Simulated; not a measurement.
# Atomic motion in the optical modes of Rb₂Te

Rb₂Te in the cubic space group Fm3̄m. Drawn is one of the zone-centre modes. The arrows give direction and relative size of each atom's displacement. Modes computed with LDA by linear response.

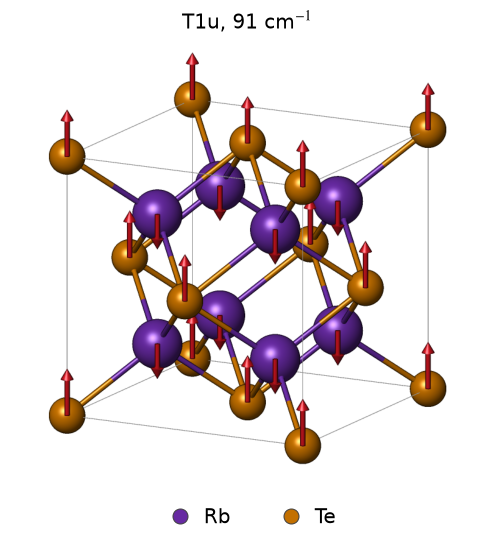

The T1u mode at 91 cm⁻¹ is threefold, so the motion can also point elsewhere; in it Te has 57 % of the kinetic energy. It absorbs infrared light. For polar vibrations these are the transverse frequencies; the longitudinal partner, which the crystal's own electric field lifts, lies higher.

The run says nothing on whether this crystal structure is the stable one.

Measured cost: 2.7 min on 8 threads of Arm Neoverse V1, shared host (DFPT phonons and Raman tensors, LDA, Rb2Te, 3 atoms, k-mesh 6×6×6, cutoff 925.2 eV).
